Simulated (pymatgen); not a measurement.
# AgRhO₂: X-ray and neutron lines compared

AgRhO₂ (space group R3̄m, No. 166); a = 3.118 Å and c = 18.999 Å (computed by DFT). Both patterns were computed from this one structure by kinematic theory, for Co Kα radiation (1.7903 Å) and neutrons of 1.622 Å (nuclear scattering alone). The axis d doesn’t depend on the wavelength, so lines of the same planes stand at the same place.

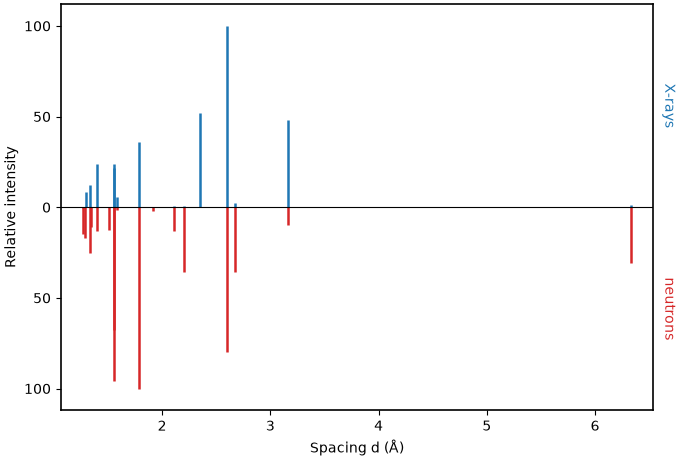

In the range that both cover, (012) (d = 2.598 Å) is the strongest line with X-rays and (018) (d = 1.783 Å) with neutrons. (110) goes from 24 % with X-rays to 96 % with neutrons. (006) goes from 48 % with X-rays to 10 % with neutrons. X-rays scatter from electrons, so Ag with 47 of them outweighs O with 8, and the atoms' scattering falls off towards small d. Neutrons scatter from nuclei, without such a fall-off, and with scattering lengths that have nothing to do with the number of electrons: 5.9 fm for Ag, 5.9 fm for Rh and 5.8 fm for O. Both patterns are scaled to their strongest line in the range shown; lines under about 0.5 % are missing. The structure is taken as given: this run doesn't tell whether it is the form that the compound takes at room conditions.

Measured cost of the runs behind these results (pymatgen, AgRhO2), all on 1 thread of AMD EPYC 9R45 (Zen 5), shared host:

| run | wall time |
| --- | --- |
| X-ray powder pattern | 1.1 s |
| neutron powder pattern | 1 s |
